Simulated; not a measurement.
# Charge state 0 of V_Mg in LiMgVO4 (Cmcm)

One charge state (0) of a vacancy in LiMgVO4 (Cmcm), run in a cell of 56 host atoms with 1 Mg taken out.

Calculated with an electronic-structure code; plane-wave PAW DFT, PBEsol and r2SCAN; relaxation and single points of a defect supercell.

**1. Set-up**

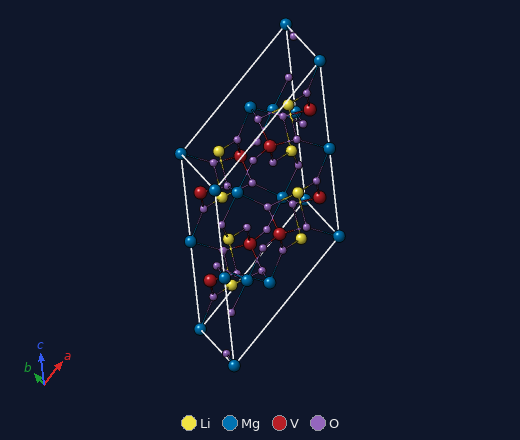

The starting structure, seen slightly off an axis (lithium yellow, magnesium blue, vanadium red, oxygen purple). Bonds to atoms that aren't drawn are left out. Some periodic images of atoms are drawn too.

The cell holds 55 atoms: 8 Li, 7 Mg, 8 V and 32 O. Cell: a = 10.594 Å, b = 8.385 Å, c = 10.248 Å, α = 68.5°, β = 47.4°, γ = 64.1°. It derives from LiMgVO4 (space group Cmcm). Nearest the centre at fractional (0.250, 0.750, 0.750): O25 at 2.08 Å, O41 at 2.08 Å, O33 at 2.12 Å, O51 at 2.12 Å, O47 at 2.12 Å, O29 at 2.12 Å, Mg12 at 3.11 Å, Mg9 at 3.11 Å.

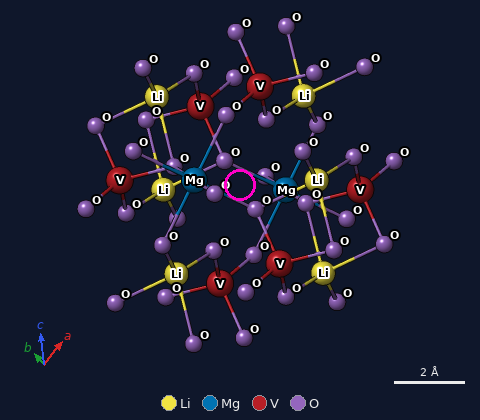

The atoms within 5 Å of the centre. A ring marks the centre wherever it is empty.

The host's dielectric constants go in as inputs: (3.63, 3.69, 3.60) for the electrons alone, (12.15, 8.58, 7.38) with the ions, from a response run on this crystal (DFPT, PBEsol) at that run's own cell.

The cell's shortest repeat is 8.4 Å.

**2. Relaxation, PBEsol**

Random displacements of about 0.05 Å break the site symmetry at the start, so that the relaxation can reach a distorted minimum if there is one. Forces are taken at one point at (¼, ¼, ¼).

A first try with fixed occupations did not converge (170 cycles in all, 87 s). This run has a Fermi–Dirac width of 0.01 eV.

Input file q0.relax_smeared/input.yaml:

```yaml
crystal:
  lattice:
    - [0.0, 8.5717248, 6.22503206]
    - [5.61714234, 0.0, 6.22503206]
    - [5.61714234, 8.5717248, 0.0]
  atoms:
    - { symbol: Li, position: [0.4561773, 0.2938227, 0.2061773] }
    - { symbol: Li, position: [0.4561773, 0.2938227, 0.7061773] }
    - { symbol: Li, position: [0.9561773, 0.7938227, 0.2061773] }
    - { symbol: Li, position: [0.9561773, 0.7938227, 0.7061773] }
    - { symbol: Li, position: [0.0438227, 0.2061773, 0.2938227] }
    - { symbol: Li, position: [0.0438227, 0.2061773, 0.7938227] }
    - { symbol: Li, position: [0.5438227, 0.7061773, 0.2938227] }
    - { symbol: Li, position: [0.5438227, 0.7061773, 0.7938227] }
    - { symbol: Mg, position: [0.0, 0.5, 0.0] }
    - { symbol: Mg, position: [0.0, 0.5, 0.5] }
    - { symbol: Mg, position: [0.5, 0.0, 0.0] }
    - { symbol: Mg, position: [0.5, 0.0, 0.5] }
    - { symbol: Mg, position: [0.25, 0.75, 0.25] }
    - { symbol: Mg, position: [0.25, 0.75, 0.75] }
    - { symbol: Mg, position: [0.75, 0.25, 0.25] }
    - { symbol: Mg, position: [0.75, 0.25, 0.75] }
    - { symbol: V, position: [0.30234376, 0.44765624, 0.05234376] }
    - { symbol: V, position: [0.30234376, 0.44765624, 0.55234376] }
    - { symbol: V, position: [0.80234376, 0.94765624, 0.05234376] }
    - { symbol: V, position: [0.80234376, 0.94765624, 0.55234376] }
    - { symbol: V, position: [0.19765624, 0.05234376, 0.44765624] }
    - { symbol: V, position: [0.19765624, 0.05234376, 0.94765624] }
    - { symbol: V, position: [0.69765624, 0.55234376, 0.44765624] }
    - { symbol: V, position: [0.69765624, 0.55234376, 0.94765624] }
    - { symbol: O, position: [0.35567399, 0.61446977, 0.38553023] }
    - { symbol: O, position: [0.35567399, 0.61446977, 0.88553023] }
    - { symbol: O, position: [0.85567399, 0.11446977, 0.38553023] }
    - { symbol: O, position: [0.85567399, 0.11446977, 0.88553023] }
    - { symbol: O, position: [0.25754378, 0.99245622, 0.26235582] }
    - { symbol: O, position: [0.25754378, 0.99245622, 0.76235582] }
    - { symbol: O, position: [0.75754378, 0.49245622, 0.26235582] }
    - { symbol: O, position: [0.75754378, 0.49245622, 0.76235582] }
    - { symbol: O, position: [0.24245622, 0.50754378, 0.23764418] }
    - { symbol: O, position: [0.24245622, 0.50754378, 0.73764418] }
    - { symbol: O, position: [0.74245622, 0.00754378, 0.23764418] }
    - { symbol: O, position: [0.74245622, 0.00754378, 0.73764418] }
    - { symbol: O, position: [0.36446977, 0.10567399, 0.39432601] }
    - { symbol: O, position: [0.36446977, 0.10567399, 0.89432601] }
    - { symbol: O, position: [0.86446977, 0.60567399, 0.39432601] }
    - { symbol: O, position: [0.86446977, 0.60567399, 0.89432601] }
    - { symbol: O, position: [0.14432601, 0.88553023, 0.11446977] }
    - { symbol: O, position: [0.14432601, 0.88553023, 0.61446977] }
    - { symbol: O, position: [0.64432601, 0.38553023, 0.11446977] }
    - { symbol: O, position: [0.64432601, 0.38553023, 0.61446977] }
    - { symbol: O, position: [0.48764418, 0.26235582, 0.49245622] }
    - { symbol: O, position: [0.48764418, 0.26235582, 0.99245622] }
    - { symbol: O, position: [0.98764418, 0.76235582, 0.49245622] }
    - { symbol: O, position: [0.98764418, 0.76235582, 0.99245622] }
    - { symbol: O, position: [0.01235582, 0.23764418, 0.00754378] }
    - { symbol: O, position: [0.01235582, 0.23764418, 0.50754378] }
    - { symbol: O, position: [0.51235582, 0.73764418, 0.00754378] }
    - { symbol: O, position: [0.51235582, 0.73764418, 0.50754378] }
    - { symbol: O, position: [0.13553023, 0.39432601, 0.10567399] }
    - { symbol: O, position: [0.13553023, 0.39432601, 0.60567399] }
    - { symbol: O, position: [0.63553023, 0.89432601, 0.10567399] }
    - { symbol: O, position: [0.63553023, 0.89432601, 0.60567399] }
  supercell: [1, 1, 1]
  defects: [{ vacancy: 13 }]
basis:
  ecutwfc: 420
  xc_grid: 2
hamiltonian:
  xc: pbesol
kpoints:
  mp_grid: { grid: [1, 1, 1], shift: [0.25, 0.25, 0.25] }
scf:
  occupations: { method: fermi_dirac, width: 0.01 }
  max_iter: 100
output:
  forces: true
  charged_corrections: { epsilon: [3.63, 3.69, 3.6], static_epsilon: [12.15, 8.58, 7.38] }
relax:
  f_tol: 0.02
  max_steps: 80
  random_displacement: { amplitude: 0.05, seed: 6122 }
checkpoint:
  write: "../q0.relax_smeared.run"
  compress: false
  write_wavefunctions: true
  write_every: 100000
```

On the command line:

```sh
dft run input.yaml --threads 4 --pin off --max-ram 7536MiB --backend cpu --events-out ev --progress --plain --runs-dir out
```

Numbers of over 12 decimals in the logs are rounded to 6 here.

Log:

```text
[... repeated set-up lines and file paths are left out, and long positions are rounded to six places ...]
Engine: dft, aarch64-unknown-linux-gnu
Pseudopotentials: kind: paw
Pseudopotential: Li, paw, valence charge 3, recommended cutoff 420 eV (normal), Li.paw
Pseudopotential: Mg, paw, valence charge 10, recommended cutoff 420 eV (normal), Mg.paw
Pseudopotential: V, paw, valence charge 13, recommended cutoff 420 eV (normal), V.paw
Pseudopotential: O, paw, valence charge 6, recommended cutoff 420 eV (normal), O.paw
Functional definition: PBEsol
  exchange = pbesol_x
  correlation = pbesol_c
Crystal: 55 atoms, lattice volume = 599.453 Å³
Basis set: ecut = 420 eV, 11639 PW (Γ), exchange–correlation on 144×120×144 points (8 copies of the dense FFT grid, shifted against one another)
Bands: 250, of which v1, the nominal top of the filled ones, is band 195 counted from 1 (194 counted from 0)
Symmetry: 1 space group operations
k-points: 1
Non-local potential: Li, projectors of the file, l = 0: 3, l = 1: 2, l = 2: 1
Non-local potential: Mg, projectors of the file, l = 0: 3, l = 1: 2, l = 2: 1
Non-local potential: V, projectors of the file, l = 0: 3, l = 1: 2, l = 2: 3, l = 3: 1
Non-local potential: O, projectors of the file, l = 0: 2, l = 1: 2, l = 2: 1
PAW form: soft (Blöchl's): semilocal exchange-correlation on the pseudo side does not see the compensation charge
PAW frozen core: Mg, regenerated for the run's functional, and the local potential with it (the file was generated under x = pbe(κ = 0.804, μ = 0.219515), c = pbe(β = 0.066725))
PAW frozen core: V, regenerated for the run's functional, and the local potential with it (the file was generated under x = pbe(κ = 0.804, μ = 0.219515), c = pbe(β = 0.066725))
PAW frozen core: O, regenerated for the run's functional, and the local potential with it (the file was generated under x = pbe(κ = 0.804, μ = 0.219515), c = pbe(β = 0.066725))
PAW one-centre angular grid: Li, 110 points (default); XC on 64 Gauss nodes
PAW one-centre angular grid: Mg, 110 points (default); XC on 64 Gauss nodes
PAW one-centre angular grid: V, 590 points (default); XC on 64 Gauss nodes
PAW one-centre angular grid: O, 110 points (default); XC on 64 Gauss nodes
Initial density: superposition of atomic densities (neutral atoms: chi_scale 0, normalization atom), corrected by the library's trained network
Initial wavefunctions: pseudopotential atomic-orbital guess
Functional: x = pbesol(κ = 0.804, μ = 0.123457), c = pbesol(β = 0.046)
SCF iter   1: F=—  HF=-56088.533133 eV  |F-HF|=—  |Δ(HF+E_count)|=         —  Δρ=2.52e-2  dr2=4.40e0  ethr=1.77e-3  ⟨swp⟩=5.0  Hψ=937  notcnv=0  defer=38
preconditioner: auto → Resta (q_TF=auto, 2.540 Å⁻¹)  ε∞=5.6  [insulator: Δε(μ)=0.168 eV  Ē_g=11.295 eV  σ=0.010 eV  W_gap=1.00  n_scr=174 (ndim 8)  ℏωp=24.2 eV  f_vac=0.025  D(μ)=0.09/eV (n_scr^D=0)  ε∞_Penn≈5.6]
SCF iter   2: F=—  HF=-56088.629469 eV  |F-HF|=—  |Δ(HF+E_count)|=   9.63e-2  Δρ=2.91e-2  dr2=5.66e0  ethr=1.13e-3  ⟨swp⟩=2.0  Hψ=419  notcnv=0  defer=50
SCF iter   3: F=—  HF=-56088.051703 eV  |F-HF|=—  |Δ(HF+E_count)|=   5.78e-1  Δρ=1.36e-2  dr2=1.51e0  ethr=1.13e-3  ⟨swp⟩=3.0  Hψ=315  notcnv=0  defer=50
SCF iter   4: F=—  HF=-56087.948790 eV  |F-HF|=—  |Δ(HF+E_count)|=   1.03e-1  Δρ=8.33e-3  dr2=5.31e-1  ethr=3.87e-4  ⟨swp⟩=2.0  Hψ=299  notcnv=0  defer=50
SCF iter   5: F=—  HF=-56087.944180 eV  |F-HF|=—  |Δ(HF+E_count)|=   4.61e-3  Δρ=8.41e-3  dr2=4.75e-1  ethr=1.36e-4  ⟨swp⟩=6.0  Hψ=693  notcnv=0  defer=45
SCF iter   6: F=—  HF=-56087.909368 eV  |F-HF|=—  |Δ(HF+E_count)|=   3.48e-2  Δρ=3.78e-3  dr2=1.06e-1  ethr=1.22e-4  ⟨swp⟩=3.0  Hψ=312  notcnv=0  defer=45
SCF iter   7: F=—  HF=-56087.899687 eV  |F-HF|=—  |Δ(HF+E_count)|=   9.68e-3  Δρ=1.90e-3  dr2=2.64e-2  ethr=2.71e-5  ⟨swp⟩=3.0  Hψ=316  notcnv=0  defer=45
SCF iter   8: F=—  HF=-56087.899288 eV  |F-HF|=—  |Δ(HF+E_count)|=   3.99e-4  Δρ=1.51e-3  dr2=1.76e-2  ethr=6.77e-6  ⟨swp⟩=2.0  Hψ=214  notcnv=0  defer=45
SCF iter   9: F=—  HF=-56087.898448 eV  |F-HF|=—  |Δ(HF+E_count)|=   8.39e-4  Δρ=8.69e-4  dr2=5.15e-3  ethr=4.52e-6  ⟨swp⟩=2.0  Hψ=213  notcnv=0  defer=45
SCF iter  10: F=—  HF=-56087.898910 eV  |F-HF|=—  |Δ(HF+E_count)|=   4.62e-4  Δρ=7.11e-4  dr2=3.49e-3  ethr=1.32e-6  ⟨swp⟩=2.0  Hψ=255  notcnv=0  defer=45
SCF iter  11: F=—  HF=-56087.898918 eV  |F-HF|=—  |Δ(HF+E_count)|=   8.12e-6  Δρ=1.04e-3  dr2=9.23e-3  ethr=8.95e-7  ⟨swp⟩=2.0  Hψ=220  notcnv=0  defer=45  recentre
SCF iter  12: F=—  HF=-56087.898664 eV  |F-HF|=—  |Δ(HF+E_count)|=   2.55e-4  Δρ=4.13e-4  dr2=1.20e-3  ethr=8.95e-7  ⟨swp⟩=1.0  Hψ=205  notcnv=0  defer=45
SCF iter  13: F=—  HF=-56087.898598 eV  |F-HF|=—  |Δ(HF+E_count)|=   6.53e-5  Δρ=2.50e-4  dr2=4.54e-4  ethr=3.08e-7  ⟨swp⟩=2.0  Hψ=207  notcnv=0  defer=45
SCF iter  14: F=—  HF=-56087.898594 eV  |F-HF|=—  |Δ(HF+E_count)|=   4.33e-6  Δρ=2.24e-4  dr2=3.78e-4  ethr=1.16e-7  ⟨swp⟩=2.0  Hψ=300  notcnv=0  defer=45
SCF iter  15: F=—  HF=-56087.898554 eV  |F-HF|=—  |Δ(HF+E_count)|=   3.95e-5  Δρ=1.18e-4  dr2=9.69e-5  ethr=9.70e-8  ⟨swp⟩=2.0  Hψ=267  notcnv=0  defer=45
SCF iter  16: F=—  HF=-56087.898550 eV  |F-HF|=—  |Δ(HF+E_count)|=   4.30e-6  Δρ=8.36e-5  dr2=4.86e-5  ethr=2.49e-8  ⟨swp⟩=1.0  Hψ=250  notcnv=0  defer=45
SCF iter  17: F=—  HF=-56087.898549 eV  |F-HF|=—  |Δ(HF+E_count)|=   1.34e-6  Δρ=4.74e-5  dr2=2.01e-5  ethr=1.25e-8  ⟨swp⟩=2.0  Hψ=300  notcnv=0  defer=45
SCF iter  18: F=—  HF=-56087.898548 eV  |F-HF|=—  |Δ(HF+E_count)|=   1.12e-6  Δρ=3.64e-5  dr2=1.08e-5  ethr=2.56e-9  ⟨swp⟩=3.0  Hψ=599  notcnv=0
SCF iter  19: F=-56087.898543 eV  HF=-56087.898547 eV  |F-HF|=4.37e-6  |Δ(HF+E_count)|=   7.07e-7  Δρ=2.47e-5  dr2=5.15e-6  ethr=2.56e-9  ⟨swp⟩=3.0  Hψ=560  notcnv=0
SCF 1 converged in 19 iterations: F = -56087.898543 eV  dr2 = 5.15e-6
  greatest PAW one-centre occupation: 1.000 electrons in one spin orbital (limit 2), on the Mg atom at site 9 (counted from 0), in its partial waves of l = 0
relax step   1: F+E_penalty+E_count = -56087.89854255 eV  Δ(F+E_penalty+E_count) = +0.000e0 eV  max|allowed force component| = 3.739e0 eV/Å  Δτ_max = 0.0000 Å  (19 SCF iters, dr2 threshold 1.00e-5 eV, accepted)
[... the SCF cycles and remarks between the steps are left out from here to the last step ...]
relax step   2: F+E_penalty+E_count = -56089.16662264 eV  Δ(F+E_penalty+E_count) = -1.268e0 eV  max|allowed force component| = 1.819e0 eV/Å  Δτ_max = 0.1520 Å  (14 SCF iters, dr2 threshold 1.00e-4 eV, accepted)
relax step   3: F+E_penalty+E_count = -56089.55374477 eV  Δ(F+E_penalty+E_count) = -3.871e-1 eV  max|allowed force component| = 5.156e-1 eV/Å  Δτ_max = 0.2000 Å  (12 SCF iters, dr2 threshold 1.00e-4 eV, accepted)
relax step   4: F+E_penalty+E_count = -56089.64193261 eV  Δ(F+E_penalty+E_count) = -8.819e-2 eV  max|allowed force component| = 4.991e-1 eV/Å  Δτ_max = 0.2000 Å  (20 SCF iters, dr2 threshold 2.14e-5 eV, accepted)
relax step   5: F+E_penalty+E_count = -56089.70913723 eV  Δ(F+E_penalty+E_count) = -6.720e-2 eV  max|allowed force component| = 1.028e-1 eV/Å  Δτ_max = 0.0419 Å  (16 SCF iters, dr2 threshold 2.00e-5 eV, accepted)
relax step   6: F+E_penalty+E_count = -56089.71336268 eV  Δ(F+E_penalty+E_count) = -4.225e-3 eV  max|allowed force component| = 5.146e-2 eV/Å  Δτ_max = 0.0209 Å  (18 SCF iters, dr2 threshold 6.61e-7 eV, accepted)
relax step   7: F+E_penalty+E_count = -56089.71443429 eV  Δ(F+E_penalty+E_count) = -1.072e-3 eV  max|allowed force component| = 2.945e-2 eV/Å  Δτ_max = 0.0086 Å  (18 SCF iters, accepted)
relax step   8: F+E_penalty+E_count = -56089.71377936 eV  Δ(F+E_penalty+E_count) = +6.549e-4 eV  max|allowed force component| = 5.963e-2 eV/Å  Δτ_max = 0.0110 Å  (15 SCF iters, rejected (line search))
SCF iter   1: F=—  HF=-56089.714553 eV  |F-HF|=—  |Δ(HF+E_count)|=         —  Δρ=1.02e-3  dr2=5.24e-3  ethr=1.61e-5  ⟨swp⟩=4.0  Hψ=547  notcnv=0  defer=41
SCF iter   2: F=—  HF=-56089.714109 eV  |F-HF|=—  |Δ(HF+E_count)|=   4.45e-4  Δρ=4.38e-4  dr2=1.11e-3  ethr=1.34e-6  ⟨swp⟩=1.0  Hψ=288  notcnv=0  defer=41
SCF iter   3: F=—  HF=-56089.714106 eV  |F-HF|=—  |Δ(HF+E_count)|=   2.19e-6  Δρ=4.22e-4  dr2=1.28e-3  ethr=2.85e-7  ⟨swp⟩=3.0  Hψ=412  notcnv=0  defer=41
SCF iter   4: F=—  HF=-56089.714091 eV  |F-HF|=—  |Δ(HF+E_count)|=   1.52e-5  Δρ=3.83e-4  dr2=1.09e-3  ethr=2.85e-7  ⟨swp⟩=3.0  Hψ=416  notcnv=0  defer=41
SCF iter   5: F=—  HF=-56089.713979 eV  |F-HF|=—  |Δ(HF+E_count)|=   1.12e-4  Δρ=1.83e-4  dr2=2.36e-4  ethr=2.81e-7  ⟨swp⟩=2.0  Hψ=351  notcnv=0  defer=41
SCF iter   6: F=—  HF=-56089.713872 eV  |F-HF|=—  |Δ(HF+E_count)|=   1.07e-4  Δρ=1.06e-4  dr2=7.93e-5  ethr=6.04e-8  ⟨swp⟩=2.0  Hψ=338  notcnv=0  defer=41
SCF iter   7: F=—  HF=-56089.714660 eV  |F-HF|=—  |Δ(HF+E_count)|=   7.87e-4  Δρ=5.52e-5  dr2=2.30e-5  ethr=2.03e-8  ⟨swp⟩=1.0  Hψ=250  notcnv=0  defer=41
SCF iter   8: F=—  HF=-56089.714659 eV  |F-HF|=—  |Δ(HF+E_count)|=   6.81e-7  Δρ=3.98e-5  dr2=1.30e-5  ethr=5.88e-9  ⟨swp⟩=1.0  Hψ=209  notcnv=0  defer=41
SCF iter   9: F=—  HF=-56089.714659 eV  |F-HF|=—  |Δ(HF+E_count)|=   4.50e-7  Δρ=3.35e-5  dr2=8.95e-6  ethr=3.33e-9  ⟨swp⟩=2.0  Hψ=262  notcnv=0  defer=41
SCF iter  10: F=—  HF=-56089.714658 eV  |F-HF|=—  |Δ(HF+E_count)|=   6.22e-7  Δρ=2.15e-5  dr2=4.00e-6  ethr=2.30e-9  ⟨swp⟩=1.0  Hψ=209  notcnv=0  defer=41
SCF iter  11: F=—  HF=-56089.714658 eV  |F-HF|=—  |Δ(HF+E_count)|=   2.19e-7  Δρ=1.40e-5  dr2=1.54e-6  ethr=1.02e-9  ⟨swp⟩=2.0  Hψ=302  notcnv=0  defer=41
SCF iter  12: F=—  HF=-56089.714658 eV  |F-HF|=—  |Δ(HF+E_count)|=   6.82e-8  Δρ=1.18e-5  dr2=1.07e-6  ethr=3.96e-10  ⟨swp⟩=2.0  Hψ=394  notcnv=0  defer=41
SCF iter  13: F=—  HF=-56089.714658 eV  |F-HF|=—  |Δ(HF+E_count)|=   9.34e-8  Δρ=6.14e-6  dr2=2.97e-7  ethr=2.75e-10  ⟨swp⟩=2.0  Hψ=211  notcnv=0  defer=41
SCF iter  14: F=—  HF=-56089.714658 eV  |F-HF|=—  |Δ(HF+E_count)|=   2.09e-8  Δρ=4.12e-6  dr2=1.26e-7  ethr=7.62e-11  ⟨swp⟩=2.0  Hψ=263  notcnv=0  defer=41
SCF iter  15: F=-56089.714658 eV  HF=-56089.714658 eV  |F-HF|=3.09e-8  |Δ(HF+E_count)|=   8.40e-9  Δρ=2.10e-6  dr2=3.49e-8  ethr=2.56e-11  ⟨swp⟩=3.0  Hψ=565  notcnv=0
SCF 9 converged in 15 iterations: F = -56089.714658 eV  dr2 = 3.49e-8
relax step   9: F+E_penalty+E_count = -56089.71465757 eV  Δ(F+E_penalty+E_count) = -2.233e-4 eV  max|allowed force component| = 1.193e-2 eV/Å  Δτ_max = 0.0055 Å  (15 SCF iters, accepted)
NSCF: frozen V_eff on 1 k-points
the band table was solved once a step of the walk had ended and its energy, with any forces and stress, was formed, with the checks that follow a solve (935 applications of the Hamiltonian). They found nothing against the state; [...]
SCF converged after 15 iterations
Free energy (F): -56089.714658 eV
Harris-Foulkes:  -56089.714658 eV  (|F-HF|=3.09e-8)
Internal energy: -56089.695049 eV  (E = F + TS)
E sigma→0 (E₀):  -56089.704853 eV
Entropy (-TS):   -0.019609 eV (-0.357 meV/atom)
Fermi energy:    4.794758 eV
--- Per-component energies (eV) ---
  E_band       = -5654.106385
  E_kinetic    = 9007.059394
  E_local      = -35911.107131  (includes V_loc(G=0)·N_el)
  E_nonlocal   = 1560.144125
  E_hartree    = 13669.853138
  E_xc         = -3657.184935
  E_vxc        = -4686.025247  (∫ρ·V_xc dr)
  E_paw        = -15667.915699  (= ΣΔE_a)
  E_vpaw       = -2963.961485  (= ΣTr[D̂ρ^β])
  E_aug_tail   = 0.080732  (compensation charges beyond the density's cutoff)
  E_ewald      = -25093.363355
  E_core_change = 2.738682  (= ΣΔE_core)
  E_smearing   = -0.019609  (= −TS)
  E_closure    = 0.000000  (closes the sum)
  Σ components = -56089.714658   (vs F -56089.714658, Δ=0.00e0)
--- Forces (eV/Å), atoms counted from 1 ---
  atom   1  Li     0.00051476     0.00251673     0.00375391
  atom   2  Li    -0.00172919    -0.00252951    -0.00147545
  [... 1 atom left out ...]
  atom   4  Li    -0.00268892     0.00065421    -0.00382639
  [... 3 atoms left out ...]
  atom   8  Li    -0.00163652    -0.00099969     0.00303240
  atom   9  Mg    -0.00069091     0.00136291     0.00001448
  [... 2 atoms left out ...]
  atom  12  Mg    -0.00161907    -0.00079198     0.00238761
  [... 12 atoms left out ...]
  atom  25  O      0.00066112    -0.00924306     0.00839735
  [... 3 atoms left out ...]
  atom  29  O      0.00282851     0.00211786    -0.00132783
  [... 3 atoms left out ...]
  atom  33  O      0.00278744     0.00067929    -0.00120951
  [... 7 atoms left out ...]
  atom  41  O      0.00173915     0.00681583    -0.00372421
  [... 5 atoms left out ...]
  atom  47  O      0.00103779    -0.00058383    -0.00167487
  [... 3 atoms left out ...]
  atom  51  O     -0.00096405    -0.00009082     0.00047153
  [... 4 atoms left out ...]
  max |Σ_I F_I| component: 2.19e-5 eV/Å
--- Band table (eV) ---
  k-point 0: bands = ["-67.1791", "-67.1686", "-67.0542", "-67.0251", [... 242 left out ...] "14.7434", "14.8068", "14.9558", "15.0207"]
--- Relaxed structure (9 steps of the walk, 8 accepted, 0 SCFs on fresh bases) ---
  F+E_penalty+E_count = -56089.71465757 eV   max|allowed force component| = 1.193e-2 eV/Å
  atoms:
    - { symbol: Li, position: [0.456349, 0.287882, 0.211594] }
    - { symbol: Li, position: [0.452719, 0.298172, 0.706903] }
    [... 1 atom left out ...]
    - { symbol: Li, position: [0.954281, 0.789391, 0.709686] }
    [... 3 atoms left out ...]
    - { symbol: Li, position: [0.544391, 0.710241, 0.791606] }
    - { symbol: Mg, position: [0.005749, 0.502403, -0.002571] }
    [... 2 atoms left out ...]
    - { symbol: Mg, position: [0.493358, -0.003228, 0.503467] }
    [... 12 atoms left out ...]
    - { symbol: O, position: [0.368055, 0.607066, 0.890731] }
    [... 3 atoms left out ...]
    - { symbol: O, position: [0.261034, 1.016732, 0.758914] }
    [... 3 atoms left out ...]
    - { symbol: O, position: [0.238173, 0.482438, 0.741916] }
    [... 7 atoms left out ...]
    - { symbol: O, position: [0.131224, 0.891887, 0.610036] }
    [... 5 atoms left out ...]
    - { symbol: O, position: [0.963441, 0.757752, 1.017331] }
    [... 3 atoms left out ...]
    - { symbol: O, position: [0.535725, 0.741401, 0.483553] }
    [... 4 atoms left out ...]
```

Wall time 1.9 min (4 threads of Arm Neoverse V1, shared host); peak memory 1.3 GiB.

(Part 1 of 2 ends here.)

[Logs are printed without paths, hosts, clocks, repeated set-up lines and the standing remarks that a program may print on its own settings, such as how far it seeks lower states.]

[Hosts, paths, dates, database ids (printed as entryN), source tags and the programs' standing remarks are cut or masked in the printed files.]

[A defect's name tells the site on which it was built; relaxed atoms can leave that site.]

[For some hosts the program warned that the k-mesh of the response run may be too coarse for force constants and the static dielectric constant; such warnings are not shown here.]
